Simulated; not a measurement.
# S_P-In_B in BP (F-43m), charge −1

One charge state (−1) of a complex in BP (F-43m), run in a cell of 54 host atoms with 1 P and 1 B taken out and 1 S and 1 In put in.

Main program and level: unnamed code; plane-wave PAW DFT, r2SCAN; relaxation and single points of a defect supercell at fixed charge in a uniform background.

**1. The structure**

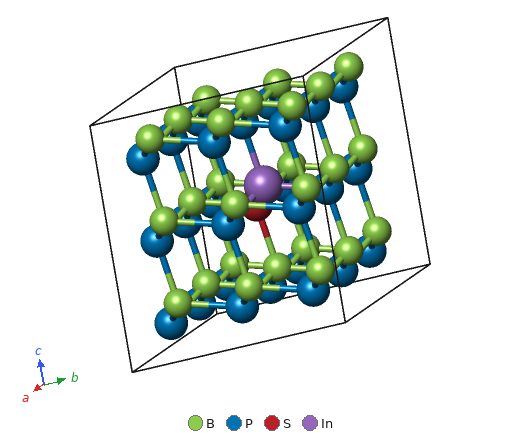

Start, viewed slightly off an axis; boron green, phosphorus blue, sulfur red, indium purple.

The cell holds 54 atoms: 26 B, 26 P, 1 S and 1 In. Cell: a = 9.623 Å, b = 9.623 Å, c = 9.623 Å, α = 60.0°, β = 60.0°, γ = 60.0°. It derives from BP (space group F-43m). Nearest the centre at fractional (0.292, 0.625, 0.625): In35 at 0.98 Å, S10 at 0.98 Å, P16 at 2.47 Å, P12 at 2.47 Å, P28 at 2.47 Å, B17 at 2.47 Å, B33 at 2.47 Å, B29 at 2.47 Å. The cell carries charge −1.

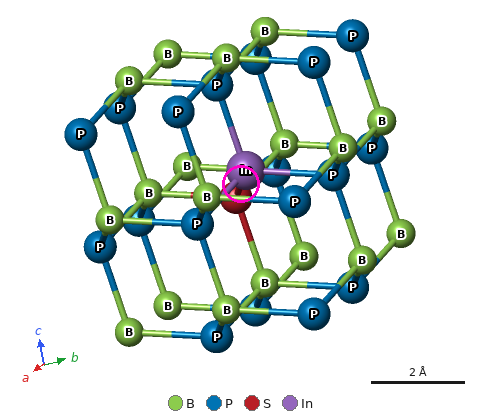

The atoms within 5 Å of the centre. A ring marks the centre wherever it is empty.

Coordinates:

```xyz
54
Lattice="0.0000 6.8046 6.8046 6.8046 0.0000 6.8046 6.8046 6.8046 0.0000" Properties=species:S:1:pos:R:3 pbc="T T T"
B     0.0000    0.0000    0.0000
P     3.4023    3.4023    3.4023
B     2.2682    2.2682    0.0000
P     5.6705    5.6705    3.4023
B     4.5364    4.5364    0.0000
P     7.9386    7.9386    3.4023
B     2.2682    0.0000    2.2682
P     5.6705    3.4023    5.6705
B     4.5364    2.2682    2.2682
S     7.9386    5.6705    5.6705
B     6.8046    4.5364    2.2682
P    10.2068    7.9386    5.6705
B     4.5364    0.0000    4.5364
P     7.9386    3.4023    7.9386
B     6.8046    2.2682    4.5364
P    10.2068    5.6705    7.9386
B     9.0727    4.5364    4.5364
P    12.4750    7.9386    7.9386
B     0.0000    2.2682    2.2682
P     3.4023    5.6705    5.6705
B     2.2682    4.5364    2.2682
P     5.6705    7.9386    5.6705
B     4.5364    6.8046    2.2682
P     7.9386   10.2068    5.6705
B     2.2682    2.2682    4.5364
P     5.6705    5.6705    7.9386
B     4.5364    4.5364    4.5364
P     7.9386    7.9386    7.9386
B     6.8046    6.8046    4.5364
P    10.2068   10.2068    7.9386
B     4.5364    2.2682    6.8046
P     7.9386    5.6705   10.2068
B     6.8046    4.5364    6.8046
P    10.2068    7.9386   10.2068
In    9.0727    6.8046    6.8046
P    12.4750   10.2068   10.2068
B     0.0000    4.5364    4.5364
P     3.4023    7.9386    7.9386
B     2.2682    6.8046    4.5364
P     5.6705   10.2068    7.9386
B     4.5364    9.0727    4.5364
P     7.9386   12.4750    7.9386
B     2.2682    4.5364    6.8046
P     5.6705    7.9386   10.2068
B     4.5364    6.8046    6.8046
P     7.9386   10.2068   10.2068
B     6.8046    9.0727    6.8046
P    10.2068   12.4750   10.2068
B     4.5364    4.5364    9.0727
P     7.9386    7.9386   12.4750
B     6.8046    6.8046    9.0727
P    10.2068   10.2068   12.4750
B     9.0727    9.0727    9.0727
P    12.4750   12.4750   12.4750
```

Screening for the image-charge correction: ε∞ = 9.31, ε0 = 9.42, computed on the host (DFPT, PBEsol, on the r2SCAN cell), and a cell off the functional's own equilibrium shifts the ionic part.

The cell's shortest repeat is 9.6 Å.

**2. Relaxing the atoms, r2SCAN**

Each atom starts 0.05 Å or so off its site in a random direction: a symmetric start keeps its symmetry, and would miss off-centre moves and Jahn–Teller distortions. Forces are taken on a 2×2×2 shifted mesh. The cell holds 1 electron more than the neutral one, with a uniform background that keeps it neutral on the whole.

Input file qm1.relax/input.yaml:

```yaml
crystal:
  lattice:
    - [0.0, 2.26818541, 2.26818541]
    - [2.26818541, 0.0, 2.26818541]
    - [2.26818541, 2.26818541, 0.0]
  atoms:
    - { symbol: B, position: [0.0, 0.0, 0.0] }
    - { symbol: P, position: [0.75, 0.75, 0.75] }
  supercell: [3, 3, 3]
  defects:
    - { substitution: { at: 9, symbol: S } }
    - { substitution: { at: 34, symbol: In } }
total_charge: -1
basis:
  ecutwfc: 500
  xc_grid: 2
hamiltonian:
  xc: r2scan
  pseudopotentials: { kind: paw, paw: { folder: soft_1 } }
kpoints:
  mp_grid: { grid: [2, 2, 2], shift: [0.5, 0.5, 0.5] }
scf:
  occupations: { method: fixed }
  max_iter: 60
output:
  forces: true
  charged_corrections:
    epsilon: 9.31
    static_epsilon: 9.42
    defect_position: [0.291667, 0.625, 0.625]
relax:
  f_tol: 0.02
  max_steps: 80
  random_displacement: { amplitude: 0.05, seed: 2422 }
checkpoint:
  write: "../qm1.relax.run"
  compress: false
  write_wavefunctions: true
  write_every: 100000
```

Started as:

```
> dft run input.yaml --threads 4 --pin off --max-ram 7536MiB --backend cpu --events-out ev --progress --plain --runs-dir out
```

Numbers of over 12 decimals in the logs are rounded to 6 here.

The program printed:

```text
[... repeated set-up lines and file paths are left out, and long positions are rounded to six places ...]
Engine: dft, aarch64-unknown-linux-gnu
Pseudopotentials: kind: paw
Pseudopotential: B, paw, valence charge 3, recommended cutoff 500 eV (meta_gga), soft_1/B.paw
Pseudopotential: P, paw, valence charge 5, recommended cutoff 500 eV (meta_gga), soft_1/P.paw
Pseudopotential: S, paw, valence charge 6, recommended cutoff 500 eV (meta_gga), soft_1/S.paw
Pseudopotential: In, paw, valence charge 13, recommended cutoff 500 eV (meta_gga), soft_1/In.paw
Functional definition: r2SCAN
  parameter k0 = 0.174
  parameter k1 = 0.065
  parameter a1 = 4.9479
  exchange = r2scan_x(k0 = k0, k1 = k1, a1 = a1)
  correlation = r2scan_c
Crystal: 54 atoms, lattice volume = 630.129 Å³
Basis set: ecut = 500 eV, 16049 PW (Γ), exchange–correlation on 144×144×144 points (8 copies of the dense FFT grid, shifted against one another)
Bands: 168, of which v1, the nominal top of the filled ones, is band 114 counted from 1 (113 counted from 0)
Symmetry: 1 space group operations
k-points: 4 of 8 (time reversal used)
Non-local potential: B, projectors of the file, l = 0: 2, l = 1: 2, l = 2: 1
Non-local potential: P, projectors of the file, l = 0: 2, l = 1: 2, l = 2: 1
Non-local potential: S, projectors of the file, l = 0: 2, l = 1: 2, l = 2: 1
Non-local potential: In, projectors of the file, l = 0: 2, l = 1: 2, l = 2: 2, l = 3: 1
PAW form: soft (Blöchl's): semilocal exchange-correlation on the pseudo side does not see the compensation charge
PAW frozen core: B, regenerated for the run's functional (the file was generated under x = pbe(κ = 0.804, μ = 0.219515), c = pbe(β = 0.066725))
PAW frozen core: P, regenerated for the run's functional (the file was generated under x = pbe(κ = 0.804, μ = 0.219515), c = pbe(β = 0.066725))
PAW frozen core: S, regenerated for the run's functional (the file was generated under x = pbe(κ = 0.804, μ = 0.219515), c = pbe(β = 0.066725))
PAW frozen core: In, regenerated for the run's functional (the file was generated under x = pbe(κ = 0.804, μ = 0.219515), c = pbe(β = 0.066725))
PAW one-centre angular grid: B, 302 points (default); XC on 223 of its mesh's 2233 points in the sphere
PAW one-centre angular grid: P, 302 points (default); XC on 160 Gauss nodes
PAW one-centre angular grid: S, 302 points (default); XC on 160 Gauss nodes
PAW one-centre angular grid: In, 590 points (default); XC on 160 Gauss nodes
Initial density: superposition of atomic densities (chi_scale 0.1, normalization cell, long waves kept (reshape's long-wave potential 0.08 eV rms))
Initial wavefunctions: pseudopotential atomic-orbital guess
Functional: x = r2scan, c = r2scan; τ floored in thin density (d = 2e-4 eV/Å³)
SCF iter   1: F=—  HF=-30335.954971 eV  |F-HF|=—  |Δ(HF+E_count)|=         —  Δρ=8.49e-2  dr2=5.26e1  dr2_τ=5.73e0  ethr=3.10e-3  ⟨swp⟩=6.8  Hψ=2587  notcnv=0  defer=201
preconditioner: auto → Resta (q_TF=auto, 2.303 Å⁻¹)  ε∞=4.4  [insulator: Δε(μ)=0.041 eV  Ē_g=12.169 eV  n_scr=136 (ndim 8)  ℏωp=22.3 eV  f_vac=0.000  ε∞_Penn≈4.4]
SCF iter   2: F=—  HF=-30326.605950 eV  |F-HF|=—  |Δ(HF+E_count)|=    9.35e0  Δρ=4.22e-2  dr2=1.07e1  dr2_τ=2.54e-1  ethr=3.10e-3  ⟨swp⟩=4.0  Hψ=1202  notcnv=0  defer=201
SCF iter   3: F=—  HF=-30325.514108 eV  |F-HF|=—  |Δ(HF+E_count)|=    1.09e0  Δρ=9.00e-3  dr2=5.41e-1  dr2_τ=2.05e-2  ethr=3.10e-3  ⟨swp⟩=4.2  Hψ=1204  notcnv=0  defer=201
SCF iter   4: F=—  HF=-30325.530792 eV  |F-HF|=—  |Δ(HF+E_count)|=   1.67e-2  Δρ=1.56e-3  dr2=1.45e-2  dr2_τ=9.70e-4  ethr=2.37e-4  ⟨swp⟩=4.0  Hψ=964  notcnv=0  defer=208
SCF iter   5: F=—  HF=-30325.534533 eV  |F-HF|=—  |Δ(HF+E_count)|=   3.74e-3  Δρ=4.00e-4  dr2=1.14e-3  dr2_τ=7.77e-5  ethr=6.37e-6  ⟨swp⟩=4.5  Hψ=1219  notcnv=0  defer=208
SCF iter   6: F=—  HF=-30325.534486 eV  |F-HF|=—  |Δ(HF+E_count)|=   4.66e-5  Δρ=8.11e-5  dr2=4.29e-5  dr2_τ=2.85e-6  ethr=5.01e-7  ⟨swp⟩=2.0  Hψ=1130  notcnv=0  defer=208
SCF iter   7: F=-30325.534484 eV  HF=-30325.534486 eV  |F-HF|=2.04e-6  |Δ(HF+E_count)|=   3.81e-7  Δρ=1.94e-5  dr2=2.97e-6  dr2_τ=1.15e-7  ethr=4.39e-9  ⟨swp⟩=7.5  Hψ=2622  notcnv=0
SCF 1 converged in 7 iterations: F = -30325.534484 eV  dr2 = 2.97e-6
  greatest PAW one-centre occupation: 0.977 electrons in one spin orbital (limit 2), on the In atom at site 34 (counted from 0), in its partial waves of l = 2
relax step   1: F+E_penalty+E_count = -30325.53448443 eV  Δ(F+E_penalty+E_count) = +0.000e0 eV  max|allowed force component| = 1.014e1 eV/Å  Δτ_max = 0.0000 Å  (7 SCF iters, dr2 threshold 1.00e-5 eV, accepted)
[... the SCF cycles and remarks between the steps are left out from here to the last step ...]
relax step   2: F+E_penalty+E_count = -30332.78351303 eV  Δ(F+E_penalty+E_count) = -7.249e0 eV  max|allowed force component| = 3.470e0 eV/Å  Δτ_max = 0.1949 Å  (5 SCF iters, dr2 threshold 1.00e-4 eV, accepted)
relax step   3: F+E_penalty+E_count = -30334.95548511 eV  Δ(F+E_penalty+E_count) = -2.172e0 eV  max|allowed force component| = 1.945e-1 eV/Å  Δτ_max = 0.1714 Å  (5 SCF iters, dr2 threshold 1.00e-4 eV, accepted)
relax step   4: F+E_penalty+E_count = -30334.96878707 eV  Δ(F+E_penalty+E_count) = -1.330e-2 eV  max|allowed force component| = 7.227e-2 eV/Å  Δτ_max = 0.0114 Å  (5 SCF iters, dr2 threshold 2.36e-6 eV, accepted)
relax step   5: F+E_penalty+E_count = -30334.96980656 eV  Δ(F+E_penalty+E_count) = -1.019e-3 eV  max|allowed force component| = 2.570e-2 eV/Å  Δτ_max = 0.0127 Å  (5 SCF iters, accepted)
SCF iter   1: F=—  HF=-30334.969994 eV  |F-HF|=—  |Δ(HF+E_count)|=         —  Δρ=1.65e-4  dr2=1.85e-4  dr2_τ=2.07e-4  ethr=5.54e-7  ⟨swp⟩=5.0  Hψ=1418  notcnv=0  defer=208
SCF iter   2: F=—  HF=-30334.970127 eV  |F-HF|=—  |Δ(HF+E_count)|=   1.33e-4  Δρ=8.80e-5  dr2=3.62e-5  dr2_τ=4.71e-7  ethr=8.12e-8  ⟨swp⟩=2.0  Hψ=1160  notcnv=0  defer=207
SCF iter   3: F=—  HF=-30334.969914 eV  |F-HF|=—  |Δ(HF+E_count)|=   2.13e-4  Δρ=2.03e-5  dr2=2.31e-6  dr2_τ=1.50e-7  ethr=1.59e-8  ⟨swp⟩=2.0  Hψ=941  notcnv=0  defer=197
SCF iter   4: F=-30334.969914 eV  HF=-30334.969914 eV  |F-HF|=1.70e-8  |Δ(HF+E_count)|=   1.12e-8  Δρ=4.29e-6  dr2=9.53e-8  dr2_τ=4.39e-9  ethr=4.39e-11  ⟨swp⟩=4.2  Hψ=2871  notcnv=0
SCF 6 converged in 4 iterations: F = -30334.969914 eV  dr2 = 9.53e-8
relax step   6: F+E_penalty+E_count = -30334.96991439 eV  Δ(F+E_penalty+E_count) = -1.078e-4 eV  max|allowed force component| = 8.051e-3 eV/Å  Δτ_max = 0.0031 Å  (4 SCF iters, accepted)
NSCF: frozen V_eff on 4 k-points
the band table was solved once a step of the walk had ended and its energy, with any forces and stress, was formed, with the checks that follow a solve (4101 applications of the Hamiltonian). They found nothing against the state; [...]
iter 1 solved again at ethr=4.18e-11 eV; its pass at ethr=3.10e-3 eV (dr2=9.53e-8 eV) is discarded
SCF iter   1: F=—  HF=-30334.969914 eV  |F-HF|=—  |Δ(HF+E_count)|=         —  Δρ=4.29e-6  dr2=9.53e-8  dr2_τ=4.39e-9  ethr=4.18e-11  ⟨swp⟩=1.0  Hψ=1880  notcnv=0
SCF iter   2: F=-30334.969914 eV  HF=-30334.969914 eV  |F-HF|=8.86e-9  |Δ(HF+E_count)|=   1.89e-8  Δρ=2.53e-6  dr2=3.36e-8  dr2_τ=4.01e-10  ethr=4.18e-11  ⟨swp⟩=4.0  Hψ=1838  notcnv=0
SCF 7 converged in 2 iterations: F = -30334.969914 eV  dr2 = 3.36e-8
NSCF: frozen V_eff on 4 k-points
the band table was solved once a step of the walk had ended and its energy, with any forces and stress, was formed, with the checks that follow a solve (2540 applications of the Hamiltonian). They found nothing against the state; [...]
SCF converged after 2 iterations
Free energy (F): -30334.969914 eV
Harris-Foulkes:  -30334.969914 eV  (|F-HF|=8.86e-9)
Internal energy: -30334.969914 eV  (E = F + TS)
E sigma→0 (E₀):  -30334.969914 eV
Fermi energy:    11.216003 eV
--- Per-component energies (eV) ---
  E_band       = 545.534386
  E_kinetic    = 3516.434724
  E_local      = -2988.191100  (includes V_loc(G=0)·N_el)
  E_nonlocal   = 1378.860549
  E_hartree    = 1057.567511
  E_xc         = -2879.068578
  E_vxc        = -3052.511089  (∫ρ·V_xc dr)
  E_paw        = -21640.825135  (= ΣΔE_a)
  E_vpaw       = -565.458488  (= ΣTr[D̂ρ^β])
  E_aug_tail   = -0.000059  (compensation charges beyond the density's cutoff)
  E_vtau       = 141.263922  (kinetic-family band-sum trace: ∫τ·v_τ [+ j·A + Jᵃ·Aᵃ] dr)
  E_ewald      = -8777.762214
  E_core_change = -1.985613  (= ΣΔE_core)
  E_smearing   = -0.000000  (= −TS)
  E_closure    = 0.000000  (closes the sum)
  E_deformation_potential = -16.672316  (in the stress; not in F)
  Σ components = -30334.969914   (vs F -30334.969914, Δ=0.00e0)
--- Forces (eV/Å), atoms counted from 1 ---
  atom   1  B      0.00037660    -0.00046044    -0.00045314
  atom   2  P     -0.00157365    -0.00026521    -0.00024904
  [... 2 atoms left out ...]
  atom   5  B     -0.00023801     0.00019564    -0.00151117
  [... 4 atoms left out ...]
  atom  10  S      0.00710092     0.00813090     0.00804993
  [... 1 atom left out ...]
  atom  12  P     -0.00030460    -0.00006687    -0.00084592
  atom  13  B     -0.00025101    -0.00146808     0.00027141
  [... 2 atoms left out ...]
  atom  16  P     -0.00024876    -0.00089322    -0.00025267
  atom  17  B      0.00221983    -0.00670363    -0.00645988
  [... 10 atoms left out ...]
  atom  28  P     -0.00184179     0.00024696    -0.00011563
  atom  29  B     -0.00538791     0.00316140    -0.00578401
  [... 3 atoms left out ...]
  atom  33  B     -0.00541555    -0.00594181     0.00306736
  [... 1 atom left out ...]
  atom  35  In     0.00021748     0.00034252     0.00054638
  [... 19 atoms left out ...]
  max |Σ_I F_I| component: 4.87e-3 eV/Å
--- Charged-cell corrections in eV (Makov–Payne, q = -1.000 e, ε = 9.420) ---
  F (periodic)     = -30334.969914  (uncorrected; the corrections below are reported, never added to it)
  E_corr1          = +0.257494  (monopole, q²α_M/2εL)
  F Makov-Payne    = -30334.712420  (F + E_corr1; no measured alignment; for a localised charge, not one spread in a band: unchecked)
  no potential alignment in this run, which stands beside a crystal: run the host's input off dft write-host-input, and read the two finished runs by dft place-levels (neither reads a slab, a wire or a sheet, whose cell leaves a vacuum)
--- Band table (eV) ---
  k-point 0: bands = ["-7.4866", "-6.4621", "-5.8541", "-5.8541", [... 160 left out ...] "16.1045", "16.1193", "16.1193", "17.0155"]
  k-point 1: bands = ["-7.4531", "-6.2435", "-5.9826", "-5.8597", [... 160 left out ...] "16.0232", "16.0306", "16.0703", "16.1996"]
  [... further k-points left out ...]
--- Relaxed structure (6 steps of the walk, 6 accepted, 0 SCFs on fresh bases) ---
  F+E_penalty+E_count = -30334.96991439 eV   max|allowed force component| = 8.051e-3 eV/Å
  atoms:
    - { symbol: B, position: [-0.001625, 0.001027, 0.001288] }
    - { symbol: P, position: [0.249939, 0.249449, 0.249712] }
    [... 2 atoms left out ...]
    - { symbol: B, position: [-0.007036, 0.006303, 0.667861] }
    [... 4 atoms left out ...]
    - { symbol: S, position: [0.234262, 0.569092, 0.569355] }
    [... 1 atom left out ...]
    - { symbol: P, position: [0.233939, 0.568759, 0.959963] }
    - { symbol: B, position: [-0.007036, 0.667599, 0.006565] }
    [... 2 atoms left out ...]
    - { symbol: P, position: [0.233940, 0.959698, 0.569023] }
    - { symbol: B, position: [-0.010715, 0.669620, 0.669884] }
    [... 10 atoms left out ...]
    - { symbol: P, position: [0.624860, 0.568769, 0.569028] }
    - { symbol: B, position: [0.334794, 0.324108, 0.669880] }
    [... 3 atoms left out ...]
    - { symbol: B, position: [0.334795, 0.669617, 0.324372] }
    [... 1 atom left out ...]
    - { symbol: In, position: [0.333174, 0.668011, 0.668279] }
    [... 19 atoms left out ...]
```

Elapsed: 2.8 min, on 4 threads of Arm Neoverse V1, shared host; peak memory 3.1 GiB.

Step by step:

| step | energy less that of the first step (eV) | largest force component (eV/Å) |
| --- | --- | --- |
| 1 | 0.0000 | 10.1388 |
| 2 | -7.2490 | 3.4699 |
| 3 | -9.4210 | 0.1945 |
| 4 | -9.4343 | 0.0723 |
| 5 | -9.4353 | 0.0257 |
| 6 | -9.4354 | 0.0081 |

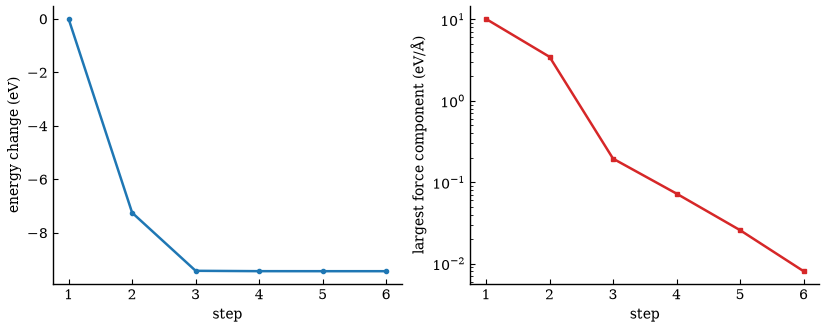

Energy and largest force along the relaxation.

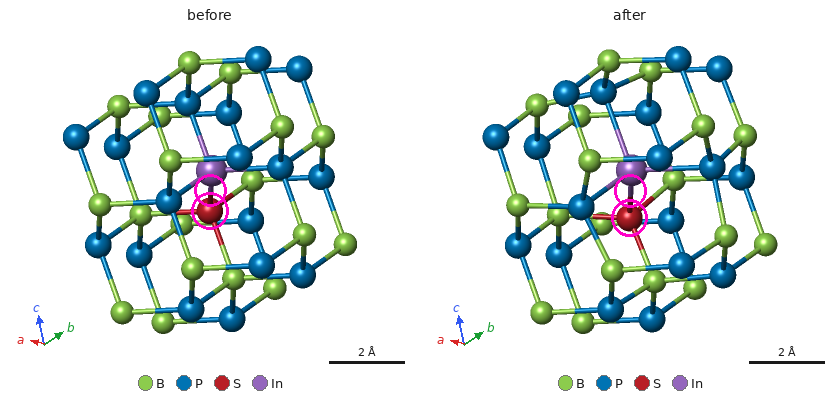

Before and after: the atoms that start within 5 Å of the centre. S10, which moves most, is ringed if it is among them. A ring with no atom in it marks the empty centre.

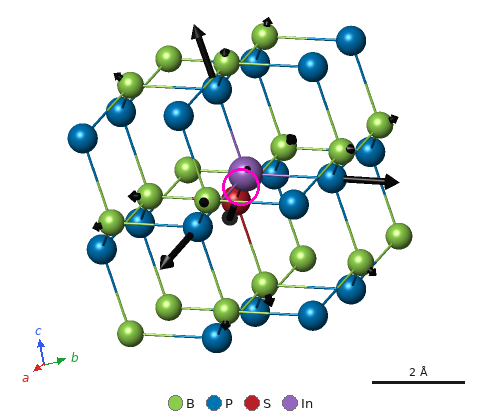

Displacements in the relaxation from the typed sites near the centre, exaggerated, the mean shift taken out; the longest in the cell stands for 0.35 Å. A ring marks the centre wherever it is empty.

The atoms that moved most (Å, from the sites as typed, ahead of the random displacement, the mean shift of all atoms taken out):

| atom | dx | dy | dz | length |
| --- | --- | --- | --- | --- |
| S10 | -0.200 | -0.200 | -0.200 | 0.346 |
| P12 | 0.187 | 0.188 | -0.204 | 0.335 |
| P16 | 0.187 | -0.204 | 0.187 | 0.335 |
| P28 | -0.204 | 0.187 | 0.187 | 0.335 |
| B17 | 0.034 | -0.049 | -0.049 | 0.077 |
| B29 | -0.049 | 0.034 | -0.049 | 0.077 |
| B33 | -0.049 | -0.049 | 0.034 | 0.077 |
| B25 | -0.001 | 0.043 | -0.038 | 0.057 |

The largest force component ends at 0.0081 eV/Å, within the tolerance of 0.02 eV/Å. The energy fell by 9.44 eV, counted from the randomly displaced start.

Neighbours of the ideal centre at the end:

| atom | distance (Å) |
| --- | --- |
| In35 | 1.004 |
| S10 | 1.328 |
| B33 | 2.542 |
| B29 | 2.544 |
| B17 | 2.553 |
| P28 | 2.774 |
| P16 | 2.783 |
| P12 | 2.785 |

[end of part 1 of 2]

[Logs are printed without paths, hosts, clocks, repeated set-up lines and the standing remarks that a program may print on its own settings, such as how far it seeks lower states.]

[Hosts, paths, dates, database ids (printed as entryN), source tags and the programs' standing remarks are cut or masked in the printed files.]

[A defect's name tells the site on which it was built; relaxed atoms can leave that site.]

[For some hosts the program warned that the k-mesh of the response run may be too coarse for force constants and the static dielectric constant; such warnings are not shown here.]
